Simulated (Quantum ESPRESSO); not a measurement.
## Mo$_{4}$H$_{2}$Se$_{8}$O: workfunction calculation (part 1 of 2)

Mo$_{4}$H$_{2}$Se$_{8}$O (slab, 15 atoms in the cell), computed with Kohn-Sham DFT of a periodic cell, PBEsol, GBRV 1.5 PBEsol, no spin polarisation (Quantum ESPRESSO 7.5).

The structure derives from an entry of the Crystallography Open Database.

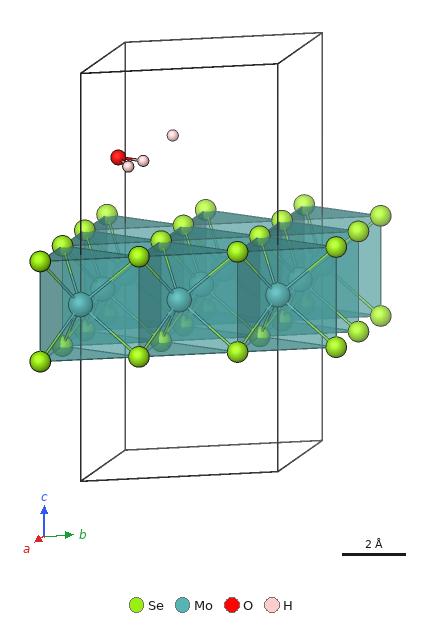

Figure 1. The input geometry (polyhedral view of the cell of the calculation, with the vacuum cut short, seen slightly off an axis; polyhedra are completed across the faces of the cell). An atom can appear more than once, as a periodic image.

The input
```
&CONTROL
  calculation = 'scf'
  prefix = 'pwscf'
  outdir = './tmp'
  pseudo_dir = './pseudo'
  tprnfor = .true.
  disk_io = 'low'
  tefield = .true.
  dipfield = .true.
/
&SYSTEM
  ibrav = 0
  celldm(1) = 8
  nat = 15
  ntyp = 4
  ecutwfc = 40
  ecutrho = 200
  nbnd = 72
  occupations = 'smearing'
  smearing = 'mv'
  degauss = 0.00734986
  edir = 3
  emaxpos = 0.9978
  eopreg = 0.0471
  eamp = 0
/
&ELECTRONS
  conv_thr = 1.5d-08
  electron_maxstep = 150
  mixing_beta = 0.3
  mixing_mode = 'local-TF'
  tqr = .true.
/
ATOMIC_SPECIES
Se    78.9710 se_pbesol_v1.uspp.F.UPF
Mo    95.9500 mo_pbesol_v1.uspp.F.UPF
O     15.9990 o_pbesol_v1.2.uspp.F.UPF
H      1.0080 h_pbesol_v1.4.uspp.F.UPF
CELL_PARAMETERS alat
  1.5552454946909  -0.0000000000000   0.0000000000000
 -0.7776227473455   1.3468821075246   0.0000000000000
  0.0000000000000   0.0000000000000   5.0138062359064
ATOMIC_POSITIONS crystal
Se     0.6666666700    0.3333333000    0.3769045000
Se     0.6666666400    0.8333332500    0.3769045000
Se     0.1666666500    0.3333333000    0.3769045000
Se     0.1666666200    0.8333332500    0.3769045000
Mo     0.4999999800    0.4999999500    0.4530392100
Mo     0.5000000200    0.0000000000    0.4530392100
Mo    -0.0000000300    0.4999999500    0.4530392100
Mo     0.0000000000    0.0000000000    0.4530392100
Se     0.6666666700    0.3333333000    0.5288693800
Se     0.6666666400    0.8333332500    0.5288693800
Se     0.1666666500    0.3333333000    0.5288693800
Se     0.1666666200    0.8333332500    0.5288693800
O      0.8237512600    0.1512713000    0.6658576700
H      0.7742395900    0.2666281600    0.6566774100
H      0.9939915000    0.2402349200    0.6586813200
K_POINTS automatic
2 2 1 0 0 0
```

File pp_density.in
```
&INPUTPP
  prefix = 'pwscf'
  outdir = './tmp'
  filplot = 'density.dat'
  plot_num = 0
/
&PLOT
  nfile = 1
  filepp(1) = 'density.dat'
  iflag = 3
  output_format = 6
  fileout = 'density.cube'
/
```

File pp_potential.in
```
&INPUTPP
  prefix = 'pwscf'
  outdir = './tmp'
  filplot = 'potential.dat'
  plot_num = 11
/
&PLOT
  nfile = 1
  filepp(1) = 'potential.dat'
  iflag = 3
  output_format = 6
  fileout = 'potential.cube'
/
```

Run on 4 threads of Arm Neoverse V1, 24 GiB of memory available, shared host.

Command:
```bash
OMP_NUM_THREADS=1 mpirun -n 4 pw.x -in pw.in > pw.out
OMP_NUM_THREADS=1 mpirun -n 1 pp.x -in pp_density.in > pp_density.out
OMP_NUM_THREADS=1 mpirun -n 1 pp.x -in pp_potential.in > pp_potential.out
```

Log
```
This program is part of the open-source Quantum ESPRESSO suite
     for quantum simulation of materials; please cite
         "P. Giannozzi et al., J. Phys.:Condens. Matter 21 395502 (2009);
         "P. Giannozzi et al., J. Phys.:Condens. Matter 29 465901 (2017);
         "P. Giannozzi et al., J. Chem. Phys. 152 154105 (2020);
          URL
     in publications or presentations arising from this work. More details at

     Presently no symmetry can be used with electric field

     Subspace diagonalization in iterative solution of the eigenvalue problem:
     a serial algorithm will be used

     --------------------
     sticks:   dense  smooth     PW     G-vecs:    dense   smooth      PW
     Min         529     427    124                64175    45905    7240
     Max         535     428    125                64178    45912    7255
     Sum        2125    1711    499               256705   183635   29001

     Using Slab Decomposition

     bravais-lattice index     =            0
     lattice parameter (alat)  =       8.0000  a.u.
     unit-cell volume          =    5377.3220 (a.u.)^3
     number of atoms/cell      =           15
     number of atomic types    =            4
     number of electrons       =       112.00
     number of Kohn-Sham states=           72
     kinetic-energy cutoff     =      40.0000  Ry
     charge density cutoff     =     200.0000  Ry
     scf convergence threshold =      1.5E-08
     mixing beta               =       0.3000
     number of iterations used =            8  local-TF  mixing
     Exchange-correlation= SLA  PW   PSX  PSC
                           (   1   4  10   8   0   0   0)

     celldm(1)=   8.000000  celldm(2)=   0.000000  celldm(3)=   0.000000
     celldm(4)=   0.000000  celldm(5)=   0.000000  celldm(6)=   0.000000

     crystal axes: (cart. coord. in units of alat)
               a(1) = (   1.555245  -0.000000   0.000000 )
               a(2) = (  -0.777623   1.346882   0.000000 )
               a(3) = (   0.000000   0.000000   5.013806 )

     reciprocal axes: (cart. coord. in units 2 pi/alat)
               b(1) = (  0.642985  0.371228 -0.000000 )
               b(2) = (  0.000000  0.742455 -0.000000 )
               b(3) = ( -0.000000 -0.000000  0.199449 )

     PseudoPot. # 1 for Se read from file:
     se_pbesol_v1.uspp.F.UPF
     Pseudo is Ultrasoft + core correction, Zval =  6.0
     Generated by new atomic code, or converted to UPF format
     Using radial grid of  877 points,  6 beta functions with:
                l(1) =   0
                l(2) =   0
                l(3) =   1
                l(4) =   1
                l(5) =   2
                l(6) =   2
     Q(r) pseudized with  8 coefficients,  rinner =    1.300   1.300   1.300
                                                       1.300   1.300

     PseudoPot. # 2 for Mo read from file:
     mo_pbesol_v1.uspp.F.UPF
     Pseudo is Ultrasoft + core correction, Zval = 14.0
     Generated by new atomic code, or converted to UPF format
     Using radial grid of  889 points,  6 beta functions with:
                l(1) =   0
                l(2) =   0
                l(3) =   1
                l(4) =   1
                l(5) =   2
                l(6) =   2
     Q(r) pseudized with  6 coefficients,  rinner =    1.000   1.000   1.000
                                                       1.000   1.000

     PseudoPot. # 3 for O  read from file:
     o_pbesol_v1.2.uspp.F.UPF
     Pseudo is Ultrasoft + core correction, Zval =  6.0
     Generated by new atomic code, or converted to UPF format
     Using radial grid of  737 points,  5 beta functions with:
                l(1) =   0
                l(2) =   0
                l(3) =   1
                l(4) =   1
                l(5) =   2
     Q(r) pseudized with  8 coefficients,  rinner =    0.900   0.900   0.900
                                                       0.900   0.900

     PseudoPot. # 4 for H  read from file:
     h_pbesol_v1.4.uspp.F.UPF
     Pseudo is Ultrasoft, Zval =  1.0
     Generated by new atomic code, or converted to UPF format
     Using radial grid of  615 points,  2 beta functions with:
                l(1) =   0
                l(2) =   0
     Q(r) pseudized with  8 coefficients,  rinner =    0.700

     atomic species   valence    mass     pseudopotential
     Se                6.00    78.97100     Se( 1.00)
     Mo               14.00    95.95000     Mo( 1.00)
     O                 6.00    15.99900     O ( 1.00)
     H                 1.00     1.00800     H ( 1.00)

     No symmetry found

   Cartesian axes

     site n.     atom                  positions (alat units)
         1        Se     tau(   1) = (   0.7776228   0.4489607   1.8897261  )
         2        Se     tau(   2) = (   0.3888114   1.1224016   1.8897261  )
         3        Se     tau(   3) = (  -0.0000000   0.4489607   1.8897261  )
         4        Se     tau(   4) = (  -0.3888114   1.1224016   1.8897261  )
         5        Mo     tau(   5) = (   0.3888114   0.6734410   2.2714508  )
         6        Mo     tau(   6) = (   0.7776228   0.0000000   2.2714508  )
         7        Mo     tau(   7) = (  -0.3888114   0.6734410   2.2714508  )
         8        Mo     tau(   8) = (   0.0000000   0.0000000   2.2714508  )
         9        Se     tau(   9) = (   0.7776228   0.4489607   2.6516486  )
        10        Se     tau(  10) = (   0.3888114   1.1224016   2.6516486  )
        11        Se     tau(  11) = (  -0.0000000   0.4489607   2.6516486  )
        12        Se     tau(  12) = (  -0.3888114   1.1224016   2.6516486  )
        13        O      tau(  13) = (   1.1635034   0.2037446   3.3384813  )
        14        H      tau(  14) = (   0.9967965   0.3591167   3.2924533  )
        15        H      tau(  15) = (   1.3590887   0.3235681   3.3025005  )

     number of k points=     4  Marzari-Vanderbilt smearing, width (Ry)=  0.0073
                       cart. coord. in units 2pi/alat
        k(    1) = (   0.0000000   0.0000000   0.0000000), wk =   0.5000000
        k(    2) = (   0.0000000  -0.3712277   0.0000000), wk =   0.5000000
        k(    3) = (  -0.3214927  -0.1856139   0.0000000), wk =   0.5000000
        k(    4) = (  -0.3214927  -0.5568416   0.0000000), wk =   0.5000000

     Dense  grid:   256705 G-vectors     FFT dimensions: (  60,  60, 192)

     Smooth grid:   183635 G-vectors     FFT dimensions: (  54,  54, 162)
     Real space treatment of Q(r)

     Initializing real-space augmentation for DENSE grid
     Message from routine real_space_q:
     integrated real space q too different from target q
     Largest difference:   0.001911 for atom type # 3

     Initial potential from superposition of free atoms

     starting charge     111.9956, renormalised to     112.0000

     negative rho (up, down):  9.849E-03 0.000E+00

     Adding external electric field

     Computed dipole along edir(3) :
        Dipole               -0.0025 Ry au,         -0.0063 Debye
        Dipole field         -0.0000 Ry au,

        Potential amp.        0.0004 Ry
        Total length         38.2212 bohr

     Starting wfcs are   90 randomized atomic wfcs

     Self-consistent Calculation

     iteration #  1     ecut=    40.00 Ry     beta= 0.30
     Davidson diagonalization with overlap
     ethr =  1.00E-02,  avg # of iterations =  2.0

     negative rho (up, down):  5.417E-03 0.000E+00

     Adding external electric field

     Computed dipole along edir(3) :
        Dipole               -0.0152 Ry au,         -0.0386 Debye
        Dipole field         -0.0000 Ry au,

        Potential amp.        0.0027 Ry
        Total length         38.2212 bohr

     total energy              =    -939.11764558 Ry
     estimated scf accuracy    <       1.18359235 Ry

     iteration #  2     ecut=    40.00 Ry     beta= 0.30
     Davidson diagonalization with overlap
     ethr =  1.06E-03,  avg # of iterations =  2.0

     negative rho (up, down):  1.715E-03 0.000E+00

     Adding external electric field

     Computed dipole along edir(3) :
        Dipole               -0.0587 Ry au,         -0.1493 Debye
        Dipole field         -0.0001 Ry au,

        Potential amp.        0.0105 Ry
        Total length         38.2212 bohr

     total energy              =    -938.95346752 Ry
     estimated scf accuracy    <       0.66666257 Ry

     iteration #  3     ecut=    40.00 Ry     beta= 0.30
     Davidson diagonalization with overlap
     ethr =  5.95E-04,  avg # of iterations =  2.0

     negative rho (up, down):  8.874E-04 0.000E+00

     Adding external electric field

     Computed dipole along edir(3) :
        Dipole               -0.1046 Ry au,         -0.2659 Debye
        Dipole field         -0.0002 Ry au,

        Potential amp.        0.0187 Ry
        Total length         38.2212 bohr

     total energy              =    -938.99247485 Ry
     estimated scf accuracy    <       0.11110566 Ry

     iteration #  4     ecut=    40.00 Ry     beta= 0.30
     Davidson diagonalization with overlap
     ethr =  9.92E-05,  avg # of iterations =  2.0

     negative rho (up, down):  7.050E-04 0.000E+00

     Adding external electric field

     Computed dipole along edir(3) :
        Dipole               -0.1960 Ry au,         -0.4983 Debye
        Dipole field         -0.0005 Ry au,

        Potential amp.        0.0350 Ry
        Total length         38.2212 bohr

     total energy              =    -938.98539787 Ry
     estimated scf accuracy    <       0.04245227 Ry

     iteration #  5     ecut=    40.00 Ry     beta= 0.30
     Davidson diagonalization with overlap
     ethr =  3.79E-05,  avg # of iterations =  3.0

     negative rho (up, down):  5.124E-04 0.000E+00

     Adding external electric field

     Computed dipole along edir(3) :
        Dipole               -0.2553 Ry au,         -0.6490 Debye
        Dipole field         -0.0006 Ry au,

        Potential amp.        0.0456 Ry
        Total length         38.2212 bohr

     total energy              =    -938.98941957 Ry
     estimated scf accuracy    <       0.01321570 Ry

     iteration #  6     ecut=    40.00 Ry     beta= 0.30
     Davidson diagonalization with overlap
     ethr =  1.18E-05,  avg # of iterations =  3.0

     negative rho (up, down):  4.752E-04 0.000E+00

     Adding external electric field

     Computed dipole along edir(3) :
        Dipole               -0.3377 Ry au,         -0.8584 Debye
        Dipole field         -0.0008 Ry au,

        Potential amp.        0.0603 Ry
        Total length         38.2212 bohr

     total energy              =    -938.98979665 Ry
     estimated scf accuracy    <       0.01051943 Ry

     iteration #  7     ecut=    40.00 Ry     beta= 0.30
     Davidson diagonalization with overlap
     ethr =  9.39E-06,  avg # of iterations =  1.0

     negative rho (up, down):  8.000E-04 0.000E+00

     Adding external electric field

     Computed dipole along edir(3) :
        Dipole               -0.3973 Ry au,         -1.0097 Debye
        Dipole field         -0.0009 Ry au,

        Potential amp.        0.0710 Ry
        Total length         38.2212 bohr

     total energy              =    -938.98964255 Ry
     estimated scf accuracy    <       0.00533394 Ry

     iteration #  8     ecut=    40.00 Ry     beta= 0.30
     Davidson diagonalization with overlap
     ethr =  4.76E-06,  avg # of iterations =  2.0

     negative rho (up, down):  1.035E-03 0.000E+00

     Adding external electric field

     Computed dipole along edir(3) :
        Dipole               -0.4267 Ry au,         -1.0845 Debye
        Dipole field         -0.0010 Ry au,

        Potential amp.        0.0762 Ry
        Total length         38.2212 bohr

     total energy              =    -938.98972263 Ry
     estimated scf accuracy    <       0.00424421 Ry

     iteration #  9     ecut=    40.00 Ry     beta= 0.30
     Davidson diagonalization with overlap
     ethr =  3.79E-06,  avg # of iterations =  1.0

     negative rho (up, down):  8.490E-03 0.000E+00

     Adding external electric field

     Computed dipole along edir(3) :
        Dipole               -0.4896 Ry au,         -1.2445 Debye
        Dipole field         -0.0011 Ry au,

        Potential amp.        0.0875 Ry
        Total length         38.2212 bohr

     total energy              =    -938.98919373 Ry
     estimated scf accuracy    <       0.00363851 Ry

     iteration # 10     ecut=    40.00 Ry     beta= 0.30
     Davidson diagonalization with overlap
     ethr =  3.25E-06,  avg # of iterations =  2.0

     negative rho (up, down):  9.946E-03 0.000E+00

     Adding external electric field

     Computed dipole along edir(3) :
        Dipole               -0.4532 Ry au,         -1.1520 Debye
        Dipole field         -0.0011 Ry au,

        Potential amp.        0.0810 Ry
        Total length         38.2212 bohr

     total energy              =    -938.98924769 Ry
     estimated scf accuracy    <       0.00154122 Ry

     iteration # 11     ecut=    40.00 Ry     beta= 0.30
     Davidson diagonalization with overlap
     ethr =  1.38E-06,  avg # of iterations =  2.0

     negative rho (up, down):  9.299E-03 0.000E+00

     Adding external electric field

     Computed dipole along edir(3) :
        Dipole               -0.4149 Ry au,         -1.0547 Debye
        Dipole field         -0.0010 Ry au,

        Potential amp.        0.0741 Ry
        Total length         38.2212 bohr

     total energy              =    -938.98932512 Ry
     estimated scf accuracy    <       0.00079033 Ry

     iteration # 12     ecut=    40.00 Ry     beta= 0.30
     Davidson diagonalization with overlap
     ethr =  7.06E-07,  avg # of iterations =  2.0

     negative rho (up, down):  7.338E-03 0.000E+00

     Adding external electric field

     Computed dipole along edir(3) :
        Dipole               -0.3722 Ry au,         -0.9461 Debye
        Dipole field         -0.0009 Ry au,

        Potential amp.        0.0665 Ry
        Total length         38.2212 bohr

     total energy              =    -938.98927177 Ry
     estimated scf accuracy    <       0.00067701 Ry

     iteration # 13     ecut=    40.00 Ry     beta= 0.30
     Davidson diagonalization with overlap
     ethr =  6.04E-07,  avg # of iterations =  1.2

     negative rho (up, down):  7.557E-03 0.000E+00

     Adding external electric field

     Computed dipole along edir(3) :
        Dipole               -0.2916 Ry au,         -0.7411 Debye
        Dipole field         -0.0007 Ry au,

        Potential amp.        0.0521 Ry
        Total length         38.2212 bohr
```

The Quantum ESPRESSO run behind this took 2.6 min (wall time) on 4 MPI ranks of Arm Neoverse V1. The machine was shared with other jobs, which can slow a run.
